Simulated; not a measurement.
# The hydrogen on a lattice site H_O in MgO (Fm-3m) at charge +1

One charge state (+1) of a hydrogen on a lattice site in MgO (Fm-3m), run in a cell of 54 host atoms with 1 O taken out and 1 H put in.

Program: an electronic-structure code. Level of theory: plane-wave PAW DFT, PBEsol; relaxation and single points of a defect supercell at fixed charge in a uniform background. Results are calculated unless marked as measured.

### Step 1. Starting point

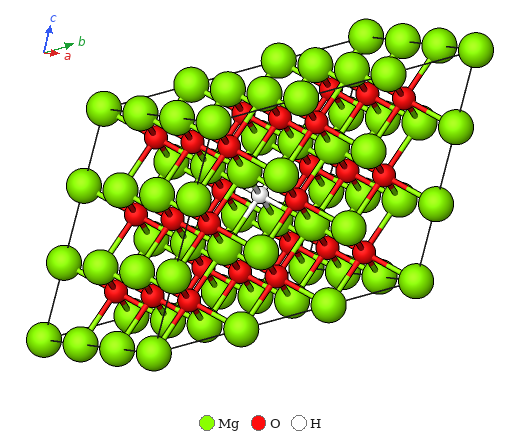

The cell as given, slightly off an axis (magnesium green, oxygen red, hydrogen white). Bonds to atoms that aren't drawn are left out. Some periodic images of atoms are drawn too.

The cell holds 54 atoms: 27 Mg, 26 O and 1 H. Cell: a = 8.941 Å, b = 8.941 Å, c = 8.941 Å, α = 60.0°, β = 60.0°, γ = 60.0°. It derives from MgO (space group Fm-3m). Nearest the centre at fractional (0.500, 0.500, 0.500): H28 at 0.00 Å, Mg29 at 2.11 Å, Mg35 at 2.11 Å, Mg51 at 2.11 Å, Mg47 at 2.11 Å, Mg45 at 2.11 Å, Mg33 at 2.11 Å, O12 at 2.98 Å. The cell carries charge +1.

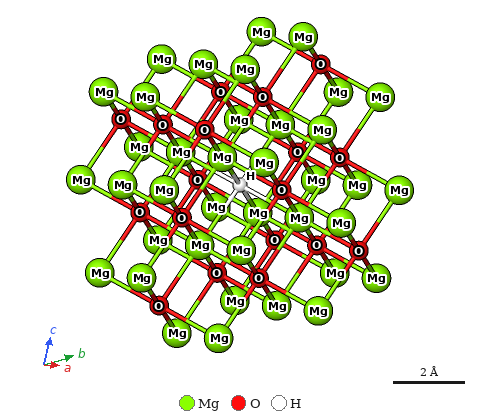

The atoms within 5 Å of the centre.

Coordinates:

```xyz
54
Lattice="0.0000 6.3223 6.3223 6.3223 0.0000 6.3223 6.3223 6.3223 0.0000" Properties=species:S:1:pos:R:3 pbc="T T T"
Mg    0.0000    0.0000    0.0000
O     2.1074    2.1074    2.1074
Mg    2.1074    2.1074    0.0000
O     4.2149    4.2149    2.1074
Mg    4.2149    4.2149    0.0000
O     6.3223    6.3223    2.1074
Mg    2.1074    0.0000    2.1074
O     4.2149    2.1074    4.2149
Mg    4.2149    2.1074    2.1074
O     6.3223    4.2149    4.2149
Mg    6.3223    4.2149    2.1074
O     8.4297    6.3223    4.2149
Mg    4.2149    0.0000    4.2149
O     6.3223    2.1074    6.3223
Mg    6.3223    2.1074    4.2149
O     8.4297    4.2149    6.3223
Mg    8.4297    4.2149    4.2149
O    10.5372    6.3223    6.3223
Mg    0.0000    2.1074    2.1074
O     2.1074    4.2149    4.2149
Mg    2.1074    4.2149    2.1074
O     4.2149    6.3223    4.2149
Mg    4.2149    6.3223    2.1074
O     6.3223    8.4297    4.2149
Mg    2.1074    2.1074    4.2149
O     4.2149    4.2149    6.3223
Mg    4.2149    4.2149    4.2149
H     6.3223    6.3223    6.3223
Mg    6.3223    6.3223    4.2149
O     8.4297    8.4297    6.3223
Mg    4.2149    2.1074    6.3223
O     6.3223    4.2149    8.4297
Mg    6.3223    4.2149    6.3223
O     8.4297    6.3223    8.4297
Mg    8.4297    6.3223    6.3223
O    10.5372    8.4297    8.4297
Mg    0.0000    4.2149    4.2149
O     2.1074    6.3223    6.3223
Mg    2.1074    6.3223    4.2149
O     4.2149    8.4297    6.3223
Mg    4.2149    8.4297    4.2149
O     6.3223   10.5372    6.3223
Mg    2.1074    4.2149    6.3223
O     4.2149    6.3223    8.4297
Mg    4.2149    6.3223    6.3223
O     6.3223    8.4297    8.4297
Mg    6.3223    8.4297    6.3223
O     8.4297   10.5372    8.4297
Mg    4.2149    4.2149    8.4297
O     6.3223    6.3223   10.5372
Mg    6.3223    6.3223    8.4297
O     8.4297    8.4297   10.5372
Mg    8.4297    8.4297    8.4297
O    10.5372   10.5372   10.5372
```

Known beforehand: the electronic dielectric constant, 3.24, and the static one, 10.37, from a response run on this crystal (DFPT, PBEsol) at that run's own cell.

The cell's shortest repeat is 8.9 Å.

### Step 2. Relaxing the atoms, PBEsol

Each atom starts 0.05 Å or so off its site in a random direction: a symmetric start keeps its symmetry, and would miss off-centre moves and Jahn–Teller distortions. Forces are taken at the zone centre alone. The cell holds 1 electron fewer than the neutral one, with a uniform background that keeps it neutral on the whole.

Contents of qp1.relax_smeared/input.yaml:

```yaml
crystal:
  lattice:
    - [0.0, 2.10743285, 2.10743285]
    - [2.10743285, 0.0, 2.10743285]
    - [2.10743285, 2.10743285, 0.0]
  atoms:
    - { symbol: Mg, position: [0.0, 0.0, 0.0] }
    - { symbol: O, position: [0.5, 0.5, 0.5] }
  supercell: [3, 3, 3]
  defects: [{ substitution: { at: 27, symbol: H } }]
total_charge: 1
basis:
  ecutwfc: 420
  xc_grid: 2
hamiltonian:
  xc: pbesol
  pseudopotentials: { kind: paw, paw: { folder: soft_1 }, xc_functional: pbe }
kpoints:
  mp_grid: { grid: [1, 1, 1] }
scf:
  occupations: { method: fermi_dirac, width: 0.01 }
  max_iter: 100
output:
  forces: true
  charged_corrections: { epsilon: 3.24, static_epsilon: 10.37 }
relax:
  f_tol: 0.01
  max_steps: 80
  random_displacement: { amplitude: 0.05, seed: 9509 }
checkpoint:
  write: "../qp1.relax_smeared.run"
  compress: false
  write_wavefunctions: true
  write_every: 100000
```

Started as:

```console
$ dft run input.yaml --threads 4 --pin off --max-ram 7536MiB --backend cpu --events-out ev --progress --plain --runs-dir out
```

Numbers of over 12 decimals in the logs are rounded to 6 here.

What it wrote:

```text
[... repeated set-up lines and file paths are left out, and long positions are rounded to six places ...]
Engine: dft, aarch64-unknown-linux-gnu
Pseudopotentials: kind: paw
Pseudopotential: Mg, paw, valence charge 10, recommended cutoff 420 eV (normal), soft_1/Mg.paw
Pseudopotential: O, paw, valence charge 6, recommended cutoff 420 eV (normal), soft_1/O.paw
Pseudopotential: H, paw, valence charge 1, recommended cutoff 420 eV (normal), soft_1/H.paw
Functional definition: PBEsol
  exchange = pbesol_x
  correlation = pbesol_c
Crystal: 54 atoms, lattice volume = 505.423 Å³
Basis set: ecut = 420 eV, 9841 PW (Γ), exchange–correlation on 120×120×120 points (8 copies of the dense FFT grid, shifted against one another)
Bands: 267, of which v1, the nominal top of the filled ones, is band 213 counted from 1 (212 counted from 0)
Symmetry: 1 space group operations
k-points: 1
Non-local potential: Mg, projectors of the file, l = 0: 3, l = 1: 2, l = 2: 1
Non-local potential: O, projectors of the file, l = 0: 2, l = 1: 2, l = 2: 1
Non-local potential: H, projectors of the file, l = 0: 2, l = 1: 1
PAW form: soft (Blöchl's): semilocal exchange-correlation on the pseudo side does not see the compensation charge
PAW frozen core: Mg, regenerated for the run's functional, and the local potential with it (the file was generated under x = pbe(κ = 0.804, μ = 0.219515), c = pbe(β = 0.066725))
PAW frozen core: O, regenerated for the run's functional, and the local potential with it (the file was generated under x = pbe(κ = 0.804, μ = 0.219515), c = pbe(β = 0.066725))
PAW one-centre angular grid: Mg, 110 points (default); XC on 64 Gauss nodes
PAW one-centre angular grid: O, 110 points (default); XC on 64 Gauss nodes
PAW one-centre angular grid: H, 110 points (default); XC on 64 Gauss nodes
Initial density: superposition of atomic densities (chi_scale 0.1, normalization cell, long waves kept (reshape's long-wave potential 0.32 eV rms))
Initial wavefunctions: pseudopotential atomic-orbital guess
Functional: x = pbesol(κ = 0.804, μ = 0.123457), c = pbesol(β = 0.046)
SCF iter   1: F=—  HF=-66309.160611 eV  |F-HF|=—  |Δ(HF+E_count)|=         —  Δρ=7.64e-2  dr2=1.58e1  ethr=3.10e-3  ⟨swp⟩=5.0  Hψ=1038  notcnv=0  defer=31
preconditioner: auto → Resta (q_TF=auto, 2.652 Å⁻¹)  ε∞=3.5  [insulator: Δε(μ)=4.356 eV  Ē_g=15.206 eV  σ=0.010 eV  W_gap=1.00  n_scr=168 (ndim 8)  ℏωp=23.9 eV  f_vac=0.000  D(μ)=0.00/eV (n_scr^D=0)  ε∞_Penn≈3.5]
SCF iter   2: F=—  HF=-66307.404965 eV  |F-HF|=—  |Δ(HF+E_count)|=    1.76e0  Δρ=3.82e-2  dr2=4.70e0  ethr=3.10e-3  ⟨swp⟩=2.0  Hψ=436  notcnv=0  defer=50
SCF iter   3: F=—  HF=-66307.914216 eV  |F-HF|=—  |Δ(HF+E_count)|=   5.09e-1  Δρ=6.82e-3  dr2=1.81e-1  ethr=1.10e-3  ⟨swp⟩=2.0  Hψ=407  notcnv=0  defer=50
SCF iter   4: F=—  HF=-66307.958303 eV  |F-HF|=—  |Δ(HF+E_count)|=   4.41e-2  Δρ=1.08e-3  dr2=4.42e-3  ethr=4.26e-5  ⟨swp⟩=2.0  Hψ=391  notcnv=0  defer=50
SCF iter   5: F=—  HF=-66307.960603 eV  |F-HF|=—  |Δ(HF+E_count)|=   2.30e-3  Δρ=3.72e-4  dr2=3.78e-4  ethr=1.04e-6  ⟨swp⟩=2.0  Hψ=401  notcnv=0  defer=50
SCF iter   6: F=—  HF=-66307.959678 eV  |F-HF|=—  |Δ(HF+E_count)|=   9.25e-4  Δρ=5.34e-5  dr2=1.07e-5  ethr=8.88e-8  ⟨swp⟩=2.0  Hψ=411  notcnv=0  defer=50
SCF iter   7: F=-66307.959682 eV  HF=-66307.959683 eV  |F-HF|=1.12e-6  |Δ(HF+E_count)|=   4.86e-6  Δρ=1.98e-5  dr2=1.62e-6  ethr=5.87e-10  ⟨swp⟩=4.0  Hψ=869  notcnv=0
SCF 1 converged in 7 iterations: F = -66307.959682 eV  dr2 = 1.62e-6
  greatest PAW one-centre occupation: 1.000 electrons in one spin orbital (limit 2), on the Mg atom at site 10 (counted from 0), in its partial waves of l = 0
relax step   1: F+E_penalty+E_count = -66307.95968170 eV  Δ(F+E_penalty+E_count) = +0.000e0 eV  max|allowed force component| = 2.141e0 eV/Å  Δτ_max = 0.0000 Å  (7 SCF iters, dr2 threshold 2.50e-6 eV, accepted)
[... the SCF cycles and remarks between the steps are left out from here to the last step ...]
relax step   2: F+E_penalty+E_count = -66309.09440061 eV  Δ(F+E_penalty+E_count) = -1.135e0 eV  max|allowed force component| = 6.465e-1 eV/Å  Δτ_max = 0.1207 Å  (6 SCF iters, dr2 threshold 1.00e-4 eV, accepted)
relax step   3: F+E_penalty+E_count = -66309.40119422 eV  Δ(F+E_penalty+E_count) = -3.068e-1 eV  max|allowed force component| = 1.215e-1 eV/Å  Δτ_max = 0.0590 Å  (5 SCF iters, dr2 threshold 2.61e-5 eV, accepted)
relax step   4: F+E_penalty+E_count = -66309.40866084 eV  Δ(F+E_penalty+E_count) = -7.467e-3 eV  max|allowed force component| = 4.533e-3 eV/Å  Δτ_max = 0.0136 Å  (5 SCF iters, dr2 threshold 9.23e-7 eV, accepted)
iter 1 solved again at ethr=5.86e-11 eV; its pass at ethr=3.10e-3 eV (dr2=2.50e-7 eV) is discarded
SCF iter   1: F=—  HF=-66309.409113 eV  |F-HF|=—  |Δ(HF+E_count)|=         —  Δρ=8.52e-6  dr2=2.56e-7  ethr=5.86e-11  ⟨swp⟩=1.0  Hψ=745  notcnv=0  defer=50
SCF iter   2: F=—  HF=-66309.408661 eV  |F-HF|=—  |Δ(HF+E_count)|=   4.52e-4  Δρ=3.73e-6  dr2=5.62e-8  ethr=2.35e-11  ⟨swp⟩=2.0  Hψ=914  notcnv=0
SCF iter   3: F=-66309.408661 eV  HF=-66309.408661 eV  |F-HF|=5.82e-11  |Δ(HF+E_count)|=   8.06e-9  Δρ=1.84e-6  dr2=1.58e-8  ethr=1.32e-11  ⟨swp⟩=2.0  Hψ=736  notcnv=0
SCF 5 converged in 3 iterations: F = -66309.408661 eV  dr2 = 1.58e-8
relax step   5: F+E_penalty+E_count = -66309.40866094 eV  Δ(F+E_penalty+E_count) = -9.700e-8 eV  max|allowed force component| = 4.532e-3 eV/Å  Δτ_max = 0.0000 Å  (3 SCF iters, accepted)
NSCF: frozen V_eff on 1 k-points
the band table was solved once a step of the walk had ended and its energy, with any forces and stress, was formed, with the checks that follow a solve (937 applications of the Hamiltonian). They found nothing against the state; [...]
SCF converged after 3 iterations
Free energy (F): -66309.408661 eV
Harris-Foulkes:  -66309.408661 eV  (|F-HF|=5.82e-11)
Internal energy: -66309.408661 eV  (E = F + TS)
E sigma→0 (E₀):  -66309.408661 eV
Fermi energy:    10.276230 eV
--- Per-component energies (eV) ---
  E_band       = -7970.188931
  E_kinetic    = 6389.618911
  E_local      = -46054.653253  (includes V_loc(G=0)·N_el)
  E_nonlocal   = 6633.859736
  E_hartree    = 15333.396819
  E_xc         = -2610.350763
  E_vxc        = -3362.582748  (∫ρ·V_xc dr)
  E_paw        = -11896.135024  (= ΣΔE_a)
  E_vpaw       = -2243.243445  (= ΣTr[D̂ρ^β])
  E_aug_tail   = 0.018105  (compensation charges beyond the density's cutoff)
  E_ewald      = -34107.669960
  E_core_change = 2.506769  (= ΣΔE_core)
  E_smearing   = -0.000000  (= −TS)
  E_closure    = -0.000000  (closes the sum)
  E_deformation_potential = 18.108072  (in the stress; not in F)
  Σ components = -66309.408661   (vs F -66309.408661, Δ=0.00e0)
--- Forces (eV/Å), atoms counted from 1 ---
  atom   1  Mg     0.00189741     0.00067972    -0.00157937
  atom   2  O     -0.00099291    -0.00175003    -0.00083833
  [... 9 atoms left out ...]
  atom  12  O     -0.00118537     0.00052790    -0.00002981
  [... 15 atoms left out ...]
  atom  28  H      0.00046215    -0.00013440    -0.00001869
  atom  29  Mg    -0.00159760     0.00081485    -0.00158447
  atom  30  O      0.00114745    -0.00010800     0.00078170
  [... 1 atom left out ...]
  atom  32  O      0.00013165     0.00024713     0.00006840
  atom  33  Mg    -0.00088071    -0.00114311     0.00071472
  [... 1 atom left out ...]
  atom  35  Mg    -0.00048550     0.00155203     0.00094255
  [... 9 atoms left out ...]
  atom  45  Mg    -0.00123087    -0.00055686    -0.00016579
  [... 1 atom left out ...]
  atom  47  Mg    -0.00005628    -0.00026782    -0.00017135
  [... 3 atoms left out ...]
  atom  51  Mg     0.00043910     0.00125358     0.00210410
  [... 3 atoms left out ...]
  max |Σ_I F_I| component: 2.34e-5 eV/Å
--- Charged-cell corrections in eV (Makov–Payne, q = +1.000 e, ε = 10.370) ---
  F (periodic)     = -66309.408661  (uncorrected; the corrections below are reported, never added to it)
  E_corr1          = +0.251747  (monopole, q²α_M/2εL)
  F Makov-Payne    = -66309.156914  (F + E_corr1; no measured alignment; for a localised charge, not one spread in a band: unchecked)
  no potential alignment in this run, which stands beside a crystal: run the host's input off dft write-host-input, and read the two finished runs by dft place-levels (neither reads a slab, a wire or a sheet, whose cell leaves a vacuum)
--- Band table (eV) ---
  k-point 0: bands = ["-64.2247", "-64.2231", "-64.2231", "-64.2230", [... 259 left out ...] "20.0594", "20.0595", "20.1546", "20.1550"]
--- Relaxed structure (5 steps of the walk, 5 accepted, 0 SCFs on fresh bases) ---
  F+E_penalty+E_count = -66309.40866094 eV   max|allowed force component| = 4.532e-3 eV/Å
  atoms:
    - { symbol: Mg, position: [-0.001085, 0.000573, 0.000669] }
    - { symbol: O, position: [0.165379, 0.167057, 0.167213] }
    [... 9 atoms left out ...]
    - { symbol: O, position: [0.168527, 0.500582, 0.831053] }
    [... 15 atoms left out ...]
    - { symbol: H, position: [0.498885, 0.500567, 0.500699] }
    - { symbol: Mg, position: [0.324697, 0.326415, 0.674895] }
    - { symbol: O, position: [0.498888, 0.500556, 0.831023] }
    [... 1 atom left out ...]
    - { symbol: O, position: [0.498882, 0.830899, 0.170383] }
    - { symbol: Mg, position: [0.324695, 0.674743, 0.326547] }
    [... 1 atom left out ...]
    - { symbol: Mg, position: [0.324684, 0.674770, 0.674883] }
    [... 9 atoms left out ...]
    - { symbol: Mg, position: [0.673068, 0.326392, 0.326526] }
    [... 1 atom left out ...]
    - { symbol: Mg, position: [0.673078, 0.326369, 0.674905] }
    [... 3 atoms left out ...]
    - { symbol: Mg, position: [0.673046, 0.674742, 0.326534] }
    [... 3 atoms left out ...]
```

Run time: 11 s. Hardware: 4 threads of Arm Neoverse V2, shared host; peak memory 0.74 GiB.

Relaxation path:

```
step  energy less that of the first step (eV)  largest force component (eV/Å)
   1                                   0.0000                          2.1407
   2                                  -1.1347                          0.6465
   3                                  -1.4415                          0.1215
   4                                  -1.4490                          0.0045
   5                                  -1.4490                          0.0045
```

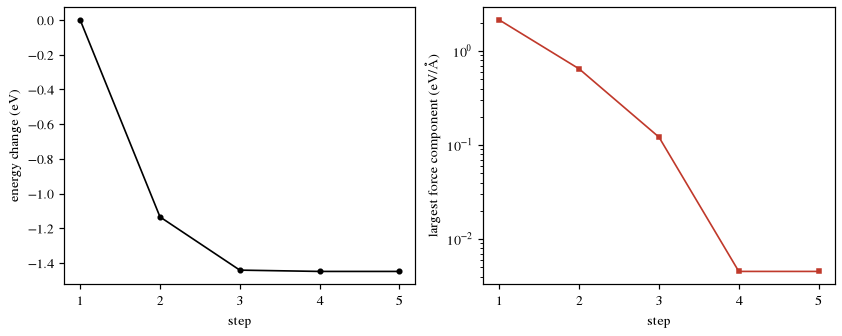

Energy and largest force along the relaxation.

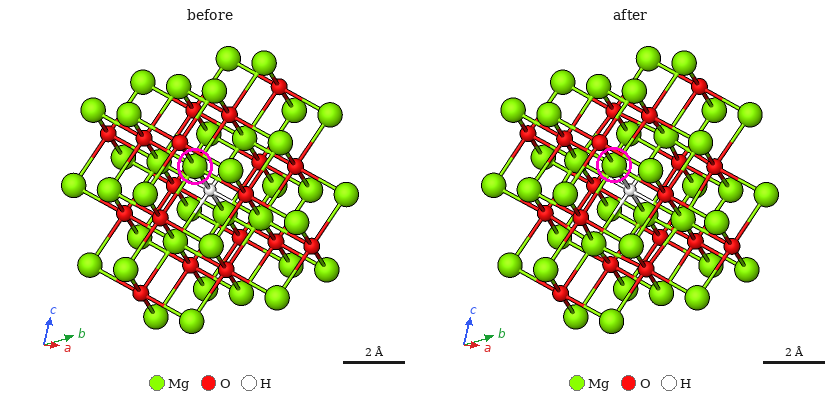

Before and after: the atoms that start within 5 Å of the centre. Mg47, which moves most, is ringed if it is among them.

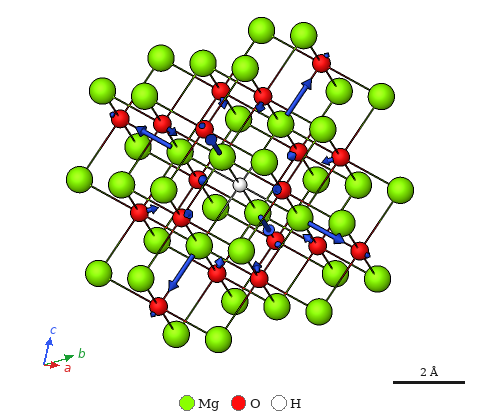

Displacements in the relaxation from the typed sites near the centre, exaggerated, the mean shift taken out; the longest in the cell stands for 0.10 Å.

The atoms that moved most (Å, from the sites as typed, ahead of the random displacement, the mean shift of all atoms taken out):

```
atom      dx      dy      dz  length
Mg47   0.000   0.095   0.000   0.095
Mg35   0.095   0.000   0.000   0.095
Mg45  -0.095   0.000   0.000   0.095
Mg33   0.000  -0.095   0.000   0.095
Mg29   0.000   0.000  -0.095   0.095
Mg51   0.000   0.000   0.095   0.095
 O30  -0.019  -0.019   0.000   0.027
 O40   0.019  -0.019   0.000   0.027
```

The largest force component ends at 0.0045 eV/Å, within the tolerance of 0.01 eV/Å. The energy fell by 1.45 eV, counted from the randomly displaced start.

Neighbours of H28 at the end:

```
atom  distance (Å)
Mg51         2.202
Mg29         2.202
Mg33         2.202
Mg45         2.202
Mg35         2.203
Mg47         2.203
 O30         2.953
 O32         2.953
 O40         2.953
 O22         2.953
 O10         2.954
 O44         2.954
 O26         2.954
 O46         2.954
 O16         2.954
 O12         2.954
```

[end of part 1 of 2]

[Logs are printed without paths, hosts, clocks, repeated set-up lines and the standing remarks that a program may print on its own settings, such as how far it seeks lower states.]

[Hosts, paths, dates, database ids (printed as entryN), source tags and the programs' standing remarks are cut or masked in the printed files.]

[A defect's name tells the site on which it was built; relaxed atoms can leave that site.]

[For some hosts the program warned that the k-mesh of the response run may be too coarse for force constants and the static dielectric constant; such warnings are not shown here.]
